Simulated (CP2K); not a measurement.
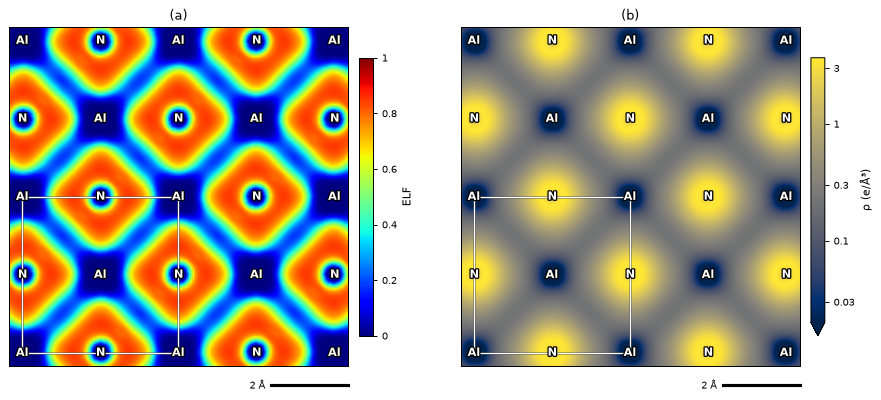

AlN. (a) electron localisation function; (b) valence charge density (pseudo) on the (001) plane of the conventional cell.

Space group Fm-3m; a structure from a database of computed crystals, not necessarily the ambient phase.

All numbers below come from Kohn-Sham DFT of a periodic cell, PBE, GTH-PBE with UZH-TZVP basis in CP2K 2026.2.

In a pseudopotential calculation such maps are meaningful between the atoms, not at the nuclei.

```
CELL_PARAMETERS angstrom
2.87724 -1.66118 2.34926
0.00000 3.32235 2.34926
-2.87724 -1.66118 2.34926
ATOMIC_POSITIONS crystal
Al 0.00000 0.00000 0.50000
Al 0.50000 0.50000 0.50000
Al 0.00000 0.50000 0.00000
Al 0.50000 0.00000 0.00000
N 0.00000 0.50000 0.50000
N 0.50000 0.00000 0.50000
N 0.00000 0.00000 0.00000
N 0.50000 0.50000 0.00000
```

> What does the map show?

Atoms in the plane: Al and N.
Al–N (2.03 Å): the density is about 0.5 e/Å³ at the midpoint; the ELF peaks at about 0.85 in the valence shell of N, 0.7 Å from its nucleus, and is about 0.80 at the midpoint.
Between the atoms the lowest density in this plane is 0.2 e/Å³.

> Does the calculation make it a metal, or give it a gap?

It is gapped, with a Kohn–Sham gap of 4.6 eV on the k-point mesh, an upper bound to the gap of this method.

The PBE single point behind this (2 atoms in its input) took 97 s (wall time) on one thread of Intel Xeon Platinum 8488C (Sapphire Rapids). Command: `OMP_NUM_THREADS=1 cp2k.psmp -i aln_scf.inp -o aln_scf.out`. The host was shared, so the time is rough.
